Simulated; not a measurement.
# O_i (4-fold void) in ThSiO4 (I4_1/amd), charge −2

Aim: the structure, spin and electronic states of O_i (4-fold void) in ThSiO4 (I4_1/amd) with charge −2. The model is a cell of 48 host atoms with 1 O put in.

Main program and level: unnamed code; plane-wave PAW DFT, PBEsol; relaxation and single points of a defect supercell at fixed charge in a uniform background.

### Step 1. Set-up

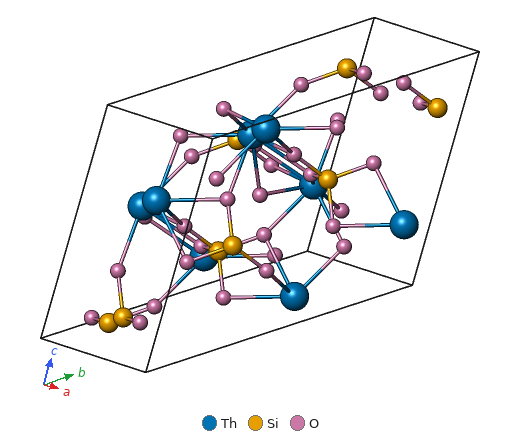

Start, viewed slightly off an axis; thorium blue, silicon orange, oxygen pink.

The cell holds 49 atoms: 8 Th, 8 Si and 33 O. Its edges and angles: a = 9.515 Å, b = 9.515 Å, c = 10.083 Å, α = 58.0°, β = 58.0°, γ = 64.0°. It derives from ThSiO4 (space group I4_1/amd). Nearest the centre at fractional (0.537, 0.588, 0.713): O49 at 0.00 Å, O26 at 2.00 Å, O35 at 2.00 Å, O18 at 2.01 Å, O39 at 2.01 Å, Th3 at 2.41 Å, Th6 at 2.41 Å, O47 at 2.88 Å. The cell carries charge −2.

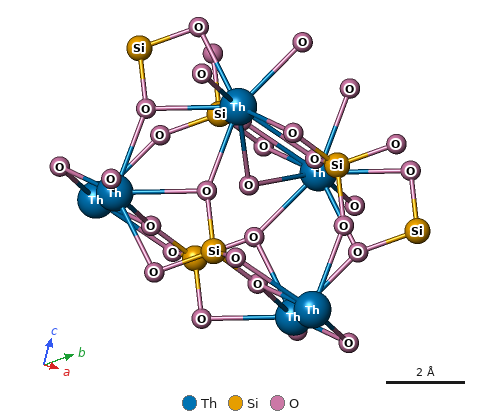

The atoms within 5 Å of the centre.

The host's dielectric constants go in as inputs: (3.70, 3.70, 3.93) for the electrons alone, (13.47, 13.47, 11.97) with the ions, from a response run on this crystal (DFPT, PBEsol) at that run's own cell.

The cell's shortest repeat is 9.5 Å.

### Step 2. Relaxation, PBEsol

Each atom starts 0.05 Å or so off its site in a random direction: a symmetric start keeps its symmetry, and would miss off-centre moves and Jahn–Teller distortions. Forces are taken at one point at (¼, ¼, ¼). The cell holds 2 electrons more than the neutral one, with a uniform background that keeps it neutral on the whole.

Input file qm2.relax/input.yaml:

```yaml
crystal:
  lattice:
    - [0.0, 7.12975487, 6.30160584]
    - [7.12975487, 0.0, 6.30160584]
    - [7.12975487, 7.12975487, 0.0]
  atoms:
    - { symbol: Th, position: [0.0, 0.0, 0.5] }
    - { symbol: Th, position: [0.25, 0.25, 0.75] }
    - { symbol: Th, position: [0.5, 0.5, 0.0] }
    - { symbol: Th, position: [0.75, 0.75, 0.25] }
    - { symbol: Th, position: [0.125, 0.625, 0.375] }
    - { symbol: Th, position: [0.375, 0.875, 0.625] }
    - { symbol: Th, position: [0.625, 0.125, 0.875] }
    - { symbol: Th, position: [0.875, 0.375, 0.125] }
    - { symbol: Si, position: [0.0, 0.0, 0.0] }
    - { symbol: Si, position: [0.25, 0.25, 0.25] }
    - { symbol: Si, position: [0.5, 0.5, 0.5] }
    - { symbol: Si, position: [0.75, 0.75, 0.75] }
    - { symbol: Si, position: [0.125, 0.625, 0.875] }
    - { symbol: Si, position: [0.375, 0.875, 0.125] }
    - { symbol: Si, position: [0.625, 0.125, 0.375] }
    - { symbol: Si, position: [0.875, 0.375, 0.625] }
    - { symbol: O, position: [0.24484005, 0.42207044, 0.25515995] }
    - { symbol: O, position: [0.49484005, 0.67207044, 0.50515995] }
    - { symbol: O, position: [0.74484005, 0.92207044, 0.75515995] }
    - { symbol: O, position: [0.99484005, 0.17207044, 0.00515995] }
    - { symbol: O, position: [0.11984005, 0.79707044, 0.70292956] }
    - { symbol: O, position: [0.36984005, 0.04707044, 0.95292956] }
    - { symbol: O, position: [0.61984005, 0.29707044, 0.20292956] }
    - { symbol: O, position: [0.86984005, 0.54707044, 0.45292956] }
    - { symbol: O, position: [0.04707044, 0.36984005, 0.63015995] }
    - { symbol: O, position: [0.29707044, 0.61984005, 0.88015995] }
    - { symbol: O, position: [0.54707044, 0.86984005, 0.13015995] }
    - { symbol: O, position: [0.79707044, 0.11984005, 0.38015995] }
    - { symbol: O, position: [0.17207044, 0.99484005, 0.82792956] }
    - { symbol: O, position: [0.42207044, 0.24484005, 0.07792956] }
    - { symbol: O, position: [0.67207044, 0.49484005, 0.32792956] }
    - { symbol: O, position: [0.92207044, 0.74484005, 0.57792956] }
    - { symbol: O, position: [0.07792956, 0.25515995, 0.24484005] }
    - { symbol: O, position: [0.32792956, 0.50515995, 0.49484005] }
    - { symbol: O, position: [0.57792956, 0.75515995, 0.74484005] }
    - { symbol: O, position: [0.82792956, 0.00515995, 0.99484005] }
    - { symbol: O, position: [0.20292956, 0.88015995, 0.29707044] }
    - { symbol: O, position: [0.45292956, 0.13015995, 0.54707044] }
    - { symbol: O, position: [0.70292956, 0.38015995, 0.79707044] }
    - { symbol: O, position: [0.95292956, 0.63015995, 0.04707044] }
    - { symbol: O, position: [0.13015995, 0.45292956, 0.86984005] }
    - { symbol: O, position: [0.38015995, 0.70292956, 0.11984005] }
    - { symbol: O, position: [0.63015995, 0.95292956, 0.36984005] }
    - { symbol: O, position: [0.88015995, 0.20292956, 0.61984005] }
    - { symbol: O, position: [0.00515995, 0.82792956, 0.17207044] }
    - { symbol: O, position: [0.25515995, 0.07792956, 0.42207044] }
    - { symbol: O, position: [0.50515995, 0.32792956, 0.67207044] }
    - { symbol: O, position: [0.75515995, 0.57792956, 0.92207044] }
  supercell: [1, 1, 1]
  defects: [{ interstitial: { symbol: O, position: [0.5367, 0.5883, 0.7133] } }]
total_charge: -2
basis:
  ecutwfc: 420
  xc_grid: 2
hamiltonian:
  xc: pbesol
kpoints:
  mp_grid: { grid: [1, 1, 1], shift: [0.25, 0.25, 0.25] }
scf:
  occupations: { method: fixed }
  max_iter: 60
output:
  forces: true
  charged_corrections: { epsilon: [3.7, 3.7, 3.93], static_epsilon: [13.47, 13.47, 11.97] }
relax:
  f_tol: 0.02
  max_steps: 80
  random_displacement: { amplitude: 0.05, seed: 3083 }
checkpoint:
  write: "../qm2.relax.run"
  compress: false
  write_wavefunctions: true
  write_every: 100000
```

On the command line:

```sh
dft run input.yaml --threads 4 --pin off --max-ram 7536MiB --backend cpu --events-out ev --progress --plain --runs-dir out
```

Numbers of over 12 decimals in the logs are rounded to 6 here.

The program printed:

```text
[... repeated set-up lines and file paths are left out, and long positions are rounded to six places ...]
Engine: dft, aarch64-unknown-linux-gnu
Pseudopotentials: kind: paw
Pseudopotential: Th, paw, valence charge 12, recommended cutoff 420 eV (normal), Th.paw
Pseudopotential: Si, paw, valence charge 4, recommended cutoff 420 eV (normal), Si.paw
Pseudopotential: O, paw, valence charge 6, recommended cutoff 420 eV (normal), O.paw
Functional definition: PBEsol
  exchange = pbesol_x
  correlation = pbesol_c
Crystal: 49 atoms, lattice volume = 640.664 Å³
Basis set: ecut = 420 eV, 12505 PW (Γ), exchange–correlation on 128×128×144 points (8 copies of the dense FFT grid, shifted against one another)
Bands: 213, of which v1, the nominal top of the filled ones, is band 164 counted from 1 (163 counted from 0)
Symmetry: 1 space group operations
k-points: 1
Non-local potential: Th, projectors of the file, l = 0: 3, l = 1: 2, l = 2: 2, l = 3: 3
Non-local potential: Si, projectors of the file, l = 0: 2, l = 1: 2, l = 2: 2
Non-local potential: O, projectors of the file, l = 0: 2, l = 1: 2, l = 2: 1
PAW form: soft (Blöchl's): semilocal exchange-correlation on the pseudo side does not see the compensation charge
PAW frozen core: Th, regenerated for the run's functional, and the local potential with it (the file was generated under x = pbe(κ = 0.804, μ = 0.219515), c = pbe(β = 0.066725))
PAW frozen core: Si, regenerated for the run's functional, and the local potential with it (the file was generated under x = pbe(κ = 0.804, μ = 0.219515), c = pbe(β = 0.066725))
PAW frozen core: O, regenerated for the run's functional, and the local potential with it (the file was generated under x = pbe(κ = 0.804, μ = 0.219515), c = pbe(β = 0.066725))
PAW one-centre angular grid: Th, 590 points (default); XC on 64 Gauss nodes
PAW one-centre angular grid: Si, 110 points (default); XC on 64 Gauss nodes
PAW one-centre angular grid: O, 110 points (default); XC on 64 Gauss nodes
Initial density: superposition of atomic densities (neutral atoms scaled as one to the charged cell's electrons: chi_scale 0, normalization atom), corrected by the library's trained network
Initial wavefunctions: pseudopotential atomic-orbital guess
Functional: x = pbesol(κ = 0.804, μ = 0.123457), c = pbesol(β = 0.046)
SCF iter   1: F=—  HF=-127982.455888 eV  |F-HF|=—  |Δ(HF+E_count)|=         —  Δρ=3.51e-2  dr2=9.69e0  ethr=1.77e-3  ⟨swp⟩=6.0  Hψ=709  notcnv=0  defer=46
preconditioner: auto → Resta (q_TF=auto, 2.440 Å⁻¹)  ε∞=5.0  [insulator: Δε(μ)=2.144 eV  Ē_g=12.909 eV  n_scr=160 (ndim 8)  ℏωp=25.9 eV  f_vac=0.032  ε∞_Penn≈5.0]
SCF iter   2: F=—  HF=-127980.479492 eV  |F-HF|=—  |Δ(HF+E_count)|=    1.98e0  Δρ=1.93e-2  dr2=1.80e0  ethr=1.77e-3  ⟨swp⟩=4.0  Hψ=333  notcnv=0  defer=44
SCF iter   3: F=—  HF=-127980.291381 eV  |F-HF|=—  |Δ(HF+E_count)|=   1.88e-1  Δρ=8.06e-3  dr2=9.63e-1  ethr=5.49e-4  ⟨swp⟩=3.0  Hψ=331  notcnv=0  defer=45
SCF iter   4: F=—  HF=-127980.160229 eV  |F-HF|=—  |Δ(HF+E_count)|=   1.31e-1  Δρ=3.53e-3  dr2=1.80e-1  ethr=2.94e-4  ⟨swp⟩=2.0  Hψ=323  notcnv=0  defer=47
SCF iter   5: F=—  HF=-127980.128523 eV  |F-HF|=—  |Δ(HF+E_count)|=   3.17e-2  Δρ=2.86e-3  dr2=6.17e-2  ethr=5.49e-5  ⟨swp⟩=3.0  Hψ=277  notcnv=0  defer=47
SCF iter   6: F=—  HF=-127980.131299 eV  |F-HF|=—  |Δ(HF+E_count)|=   2.78e-3  Δρ=1.88e-3  dr2=4.50e-2  ethr=1.88e-5  ⟨swp⟩=5.0  Hψ=396  notcnv=0  defer=47
SCF iter   7: F=—  HF=-127980.129302 eV  |F-HF|=—  |Δ(HF+E_count)|=   2.00e-3  Δρ=1.66e-3  dr2=3.52e-2  ethr=1.37e-5  ⟨swp⟩=2.0  Hψ=173  notcnv=0  defer=47
SCF iter   8: F=—  HF=-127980.126106 eV  |F-HF|=—  |Δ(HF+E_count)|=   3.20e-3  Δρ=1.07e-3  dr2=1.36e-2  ethr=1.07e-5  ⟨swp⟩=4.0  Hψ=179  notcnv=0  defer=47
SCF iter   9: F=—  HF=-127980.124611 eV  |F-HF|=—  |Δ(HF+E_count)|=   1.50e-3  Δρ=3.18e-4  dr2=1.18e-3  ethr=4.14e-6  ⟨swp⟩=3.0  Hψ=182  notcnv=0  defer=47
SCF iter  10: F=—  HF=-127980.125282 eV  |F-HF|=—  |Δ(HF+E_count)|=   6.71e-4  Δρ=5.18e-5  dr2=2.16e-5  ethr=3.61e-7  ⟨swp⟩=3.0  Hψ=221  notcnv=0  defer=47
SCF iter  11: F=-127980.125281 eV  HF=-127980.125283 eV  |F-HF|=1.99e-6  |Δ(HF+E_count)|=   1.14e-6  Δρ=1.38e-5  dr2=2.68e-6  ethr=3.05e-9  ⟨swp⟩=7.0  Hψ=657  notcnv=0
SCF 1 converged in 11 iterations: F = -127980.125281 eV  dr2 = 2.68e-6
  greatest PAW one-centre occupation: 0.980 electrons in one spin orbital (limit 2), on the Th atom at site 4 (counted from 0), in its partial waves of l = 0
relax step   1: F+E_penalty+E_count = -127980.12528078 eV  Δ(F+E_penalty+E_count) = +0.000e0 eV  max|allowed force component| = 4.167e0 eV/Å  Δτ_max = 0.0000 Å  (11 SCF iters, dr2 threshold 1.00e-5 eV, accepted)
[... the SCF cycles and remarks between the steps are left out from here to the last step ...]
relax step   2: F+E_penalty+E_count = -127984.71322281 eV  Δ(F+E_penalty+E_count) = -4.588e0 eV  max|allowed force component| = 2.471e0 eV/Å  Δτ_max = 0.1902 Å  (6 SCF iters, dr2 threshold 1.00e-4 eV, accepted)
relax step   3: F+E_penalty+E_count = -127986.65590397 eV  Δ(F+E_penalty+E_count) = -1.943e0 eV  max|allowed force component| = 1.197e0 eV/Å  Δτ_max = 0.1991 Å  (6 SCF iters, dr2 threshold 1.00e-4 eV, accepted)
relax step   4: F+E_penalty+E_count = -127987.23965001 eV  Δ(F+E_penalty+E_count) = -5.837e-1 eV  max|allowed force component| = 5.126e-1 eV/Å  Δτ_max = 0.2000 Å  (6 SCF iters, dr2 threshold 1.00e-4 eV, accepted)
relax step   5: F+E_penalty+E_count = -127987.33166900 eV  Δ(F+E_penalty+E_count) = -9.202e-2 eV  max|allowed force component| = 2.946e-1 eV/Å  Δτ_max = 0.0783 Å  (5 SCF iters, dr2 threshold 4.82e-5 eV, accepted)
relax step   6: F+E_penalty+E_count = -127987.34191936 eV  Δ(F+E_penalty+E_count) = -1.025e-2 eV  max|allowed force component| = 4.182e-2 eV/Å  Δτ_max = 0.0207 Å  (5 SCF iters, dr2 threshold 1.59e-5 eV, accepted)
relax step   7: F+E_penalty+E_count = -127987.34203617 eV  Δ(F+E_penalty+E_count) = -1.168e-4 eV  max|allowed force component| = 4.176e-2 eV/Å  Δτ_max = 0.0262 Å  (7 SCF iters, accepted)
relax step   8: F+E_penalty+E_count = -127987.34220843 eV  Δ(F+E_penalty+E_count) = -1.723e-4 eV  max|allowed force component| = 2.848e-2 eV/Å  Δτ_max = 0.0073 Å  (6 SCF iters, accepted)
SCF iter   1: F=—  HF=-127987.341746 eV  |F-HF|=—  |Δ(HF+E_count)|=         —  Δρ=2.44e-4  dr2=1.91e-4  ethr=5.66e-7  ⟨swp⟩=4.0  Hψ=429  notcnv=0  defer=47
SCF iter   2: F=—  HF=-127987.341721 eV  |F-HF|=—  |Δ(HF+E_count)|=   2.49e-5  Δρ=1.28e-4  dr2=5.11e-5  ethr=5.81e-8  ⟨swp⟩=3.0  Hψ=345  notcnv=0  defer=38
SCF iter   3: F=—  HF=-127987.342473 eV  |F-HF|=—  |Δ(HF+E_count)|=   7.52e-4  Δρ=5.27e-5  dr2=1.44e-5  ethr=1.56e-8  ⟨swp⟩=2.0  Hψ=302  notcnv=0  defer=38
SCF iter   4: F=—  HF=-127987.342470 eV  |F-HF|=—  |Δ(HF+E_count)|=   2.80e-6  Δρ=8.32e-6  dr2=4.43e-7  ethr=4.39e-9  ⟨swp⟩=2.0  Hψ=302  notcnv=0  defer=38
SCF iter   5: F=—  HF=-127987.342471 eV  |F-HF|=—  |Δ(HF+E_count)|=   1.18e-7  Δρ=4.60e-6  dr2=1.29e-7  ethr=3.05e-11  ⟨swp⟩=5.0  Hψ=710  notcnv=0
SCF iter   6: F=-127987.342471 eV  HF=-127987.342471 eV  |F-HF|=1.12e-8  |Δ(HF+E_count)|=   2.21e-9  Δρ=2.06e-6  dr2=2.55e-8  ethr=3.05e-11  ⟨swp⟩=5.0  Hψ=662  notcnv=0
SCF 9 converged in 6 iterations: F = -127987.342471 eV  dr2 = 2.55e-8
relax step   9: F+E_penalty+E_count = -127987.34247053 eV  Δ(F+E_penalty+E_count) = -2.621e-4 eV  max|allowed force component| = 4.888e-3 eV/Å  Δτ_max = 0.0036 Å  (6 SCF iters, accepted)
NSCF: frozen V_eff on 1 k-points
the band table was solved once a step of the walk had ended and its energy, with any forces and stress, was formed, with the checks that follow a solve (1034 applications of the Hamiltonian). They found nothing against the state; [...]
SCF converged after 6 iterations
Free energy (F): -127987.342471 eV
Harris-Foulkes:  -127987.342471 eV  (|F-HF|=1.12e-8)
Internal energy: -127987.342471 eV  (E = F + TS)
E sigma→0 (E₀):  -127987.342471 eV
Fermi energy:    8.789227 eV
--- Per-component energies (eV) ---
  E_band       = -311.884473
  E_kinetic    = 8055.826358
  E_local      = -15640.279485  (includes V_loc(G=0)·N_el)
  E_nonlocal   = 3066.557696
  E_hartree    = 5377.068164
  E_xc         = -5987.699402
  E_vxc        = -4955.998170  (∫ρ·V_xc dr)
  E_paw        = -104020.770138  (= ΣΔE_a)
  E_vpaw       = -1592.210710  (= ΣTr[D̂ρ^β])
  E_aug_tail   = 0.081923  (compensation charges beyond the density's cutoff)
  E_ewald      = -18840.643202
  E_core_change = 2.515615  (= ΣΔE_core)
  E_smearing   = -0.000000  (= −TS)
  E_closure    = 0.000000  (closes the sum)
  E_deformation_potential = -35.426452  (in the stress; not in F)
  Σ components = -127987.342471   (vs F -127987.342471, Δ=0.00e0)
--- Forces (eV/Å), atoms counted from 1 ---
  atom   1  Th    -0.00166752     0.00488823    -0.00045019
  atom   2  Th     0.00053086    -0.00089468    -0.00136711
  atom   3  Th    -0.00375753     0.00385449    -0.00172429
  [... 2 atoms left out ...]
  atom   6  Th    -0.00177816    -0.00129359     0.00238589
  [... 4 atoms left out ...]
  atom  11  Si    -0.00180297     0.00230456     0.00077905
  [... 6 atoms left out ...]
  atom  18  O      0.00037874    -0.00036290    -0.00035737
  [... 5 atoms left out ...]
  atom  24  O      0.00085244     0.00010113     0.00039329
  [... 1 atom left out ...]
  atom  26  O     -0.00039634     0.00154000    -0.00097574
  [... 8 atoms left out ...]
  atom  35  O     -0.00111882    -0.00206752     0.00013577
  [... 3 atoms left out ...]
  atom  39  O      0.00061682    -0.00027613    -0.00056056
  [... 7 atoms left out ...]
  atom  47  O      0.00073197    -0.00036539    -0.00078052
  [... 1 atom left out ...]
  atom  49  O      0.00345627    -0.00110765     0.00098323
  max |Σ_I F_I| component: 1.22e-4 eV/Å
--- Charged-cell corrections in eV (Makov–Payne, q = -2.000 e, ε = [13.470, 13.470, 11.970]) ---
  F (periodic)     = -127987.342471  (uncorrected; the corrections below are reported, never added to it)
  E_corr1          = +0.745047  (monopole, q²α_M/2ε̄L, of the cell on which ε is isotropic)
  F Makov-Payne    = -127986.597424  (F + E_corr1; no measured alignment; for a localised charge, not one spread in a band: unchecked)
  no potential alignment in this run, which stands beside a crystal: run the host's input off dft write-host-input, and read the two finished runs by dft place-levels (neither reads a slab, a wire or a sheet, whose cell leaves a vacuum)
--- Band table (eV) ---
  k-point 0: bands = ["-28.7952", "-28.7798", "-28.7650", "-28.7532", [... 205 left out ...] "14.0224", "14.0440", "14.0628", "14.0843"]
--- Relaxed structure (9 steps of the walk, 9 accepted, 0 SCFs on fresh bases) ---
  F+E_penalty+E_count = -127987.34247053 eV   max|allowed force component| = 4.888e-3 eV/Å
  atoms:
    - { symbol: Th, position: [0.010045, -0.001618, 0.496332] }
    - { symbol: Th, position: [0.253567, 0.245707, 0.748697] }
    - { symbol: Th, position: [0.501355, 0.511578, -0.025040] }
    [... 2 atoms left out ...]
    - { symbol: Th, position: [0.387141, 0.849214, 0.637570] }
    [... 4 atoms left out ...]
    - { symbol: Si, position: [0.496066, 0.502405, 0.493607] }
    [... 6 atoms left out ...]
    - { symbol: O, position: [0.476329, 0.695322, 0.463292] }
    [... 5 atoms left out ...]
    - { symbol: O, position: [0.869421, 0.542737, 0.458745] }
    [... 1 atom left out ...]
    - { symbol: O, position: [0.238514, 0.642018, 0.935068] }
    [... 8 atoms left out ...]
    - { symbol: O, position: [0.562023, 0.805822, 0.766596] }
    [... 3 atoms left out ...]
    - { symbol: O, position: [0.739957, 0.339179, 0.819628] }
    [... 7 atoms left out ...]
    - { symbol: O, position: [0.504130, 0.333487, 0.667975] }
    [... 1 atom left out ...]
    - { symbol: O, position: [0.526956, 0.593820, 0.721728] }
```

Wall time 52 s (4 threads of Arm Neoverse V1, shared host); peak memory 1.1 GiB.

Step by step:

```tsv
step	energy less that of the first step (eV)	largest force component (eV/Å)
1	0.0000	4.1671
2	-4.5879	2.4714
3	-6.5306	1.1969
4	-7.1144	0.5126
5	-7.2064	0.2946
6	-7.2166	0.0418
7	-7.2168	0.0418
8	-7.2169	0.0285
9	-7.2172	0.0049
```

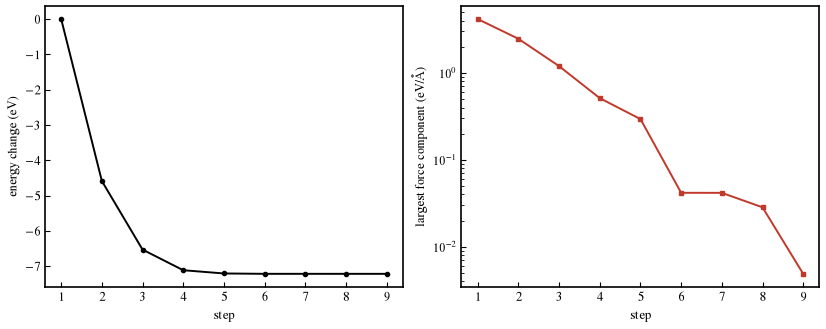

Energy and largest force along the relaxation.

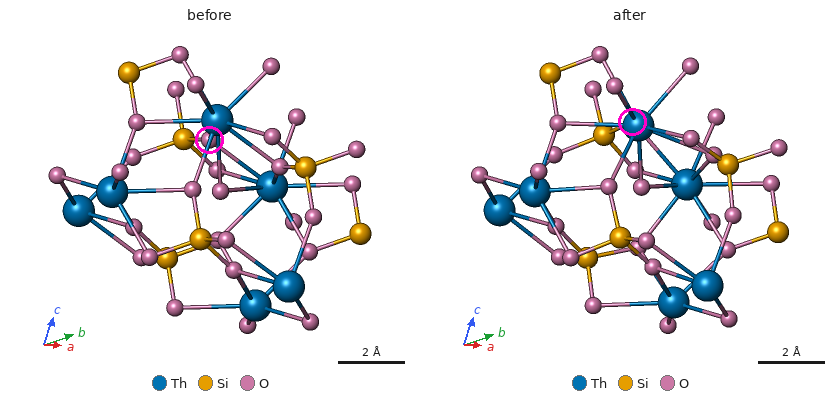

Before and after: the atoms that start within 5 Å of the centre. O26, which moves most, is ringed if it is among them.

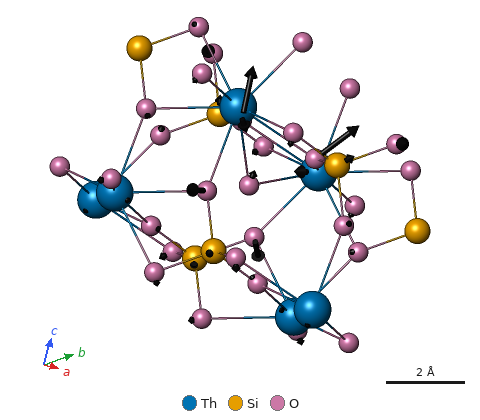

Displacements in the relaxation from the typed sites near the centre, exaggerated, the mean shift taken out; the longest in the cell stands for 0.59 Å.

The atoms that moved most (Å, from the sites as typed, ahead of the random displacement, the mean shift of all atoms taken out):

```tsv
atom	dx	dy	dz	length
O26	0.549	-0.029	-0.228	0.595
O35	0.515	0.038	0.220	0.562
O18	-0.134	-0.434	0.031	0.455
O39	-0.132	0.421	-0.024	0.442
O40	0.022	-0.227	-0.157	0.277
O19	0.019	0.225	0.152	0.272
Th6	-0.095	0.173	-0.085	0.215
Th3	-0.097	-0.172	0.083	0.214
```

The largest force component ends at 0.0049 eV/Å, within the tolerance of 0.02 eV/Å. The energy fell by 7.22 eV, counted from the randomly displaced start.

Neighbours of O49 at the end:

```tsv
atom	distance (Å)
Th6	2.138
Th3	2.141
O26	2.461
O35	2.470
O18	2.492
O39	2.496
O47	2.915
O24	2.951
```

(Continued in part 2 of 2.)

[Logs are printed without paths, hosts, clocks, repeated set-up lines and the standing remarks that a program may print on its own settings, such as how far it seeks lower states.]

[Hosts, paths, dates, database ids (printed as entryN), source tags and the programs' standing remarks are cut or masked in the printed files.]

[A defect's name tells the site on which it was built; relaxed atoms can leave that site.]

[For some hosts the program warned that the k-mesh of the response run may be too coarse for force constants and the static dielectric constant; such warnings are not shown here.]
